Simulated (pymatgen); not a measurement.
# NaTiSi₂O₆ seen with X-rays and with neutrons

NaTiSi₂O₆ in the monoclinic space group C2/c; a = 9.702 Å, b = 8.880 Å, c = 5.304 Å and β = 106.8°. Both patterns were computed from this one structure by kinematic theory, for Cr Kα radiation (2.2910 Å) and neutrons of 1.622 Å (nuclear scattering alone). The axis Q = 4π sin θ/λ doesn’t depend on the wavelength, so lines of the same planes stand at the same place.

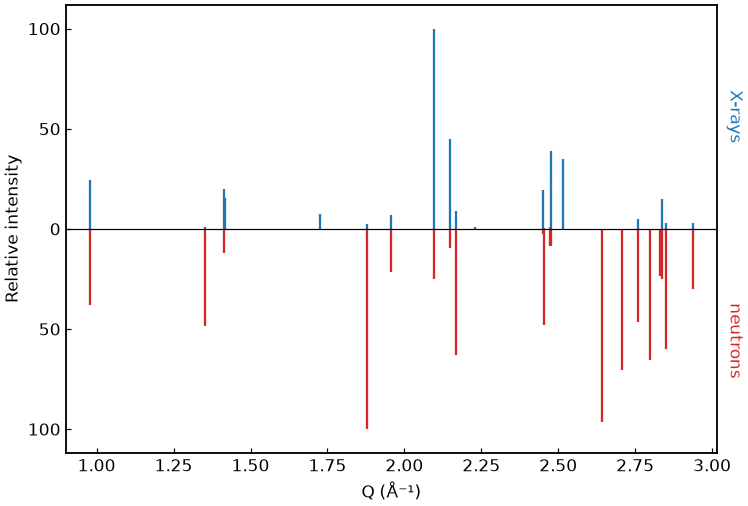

In the range that both cover, (221̄) (d = 2.997 Å) is the strongest line with X-rays and (021) (d = 3.342 Å) with neutrons. (021) goes from 2 % with X-rays to 100 % with neutrons. (221̄) goes from 100 % with X-rays to 25 % with neutrons. X-rays scatter from electrons, so Ti with 22 of them outweighs O with 8, and the atoms' scattering falls off towards high Q. Neutrons scatter from nuclei, without such a fall-off, and with scattering lengths that have nothing to do with the number of electrons: −3.4 fm for Ti, 4.1 fm for Si, 3.6 fm for Na and 5.8 fm for O. The negative sign of Ti means a phase opposite to that of the other nuclei. The X-ray pattern was computed with B factors of 0.3 to 0.4 Å², the neutron pattern with B factors of 1.5 to 1.9 Å². Both patterns are scaled to their strongest line in the range shown, and some weak lines are left out.

Wall times of the underlying runs (pymatgen, NaTiSi2O6), all on 1 thread of Arm Neoverse V2, shared host:

| run | wall time |
| --- | --- |
| X-ray powder pattern | 1.2 s |
| neutron powder pattern | 1.2 s |
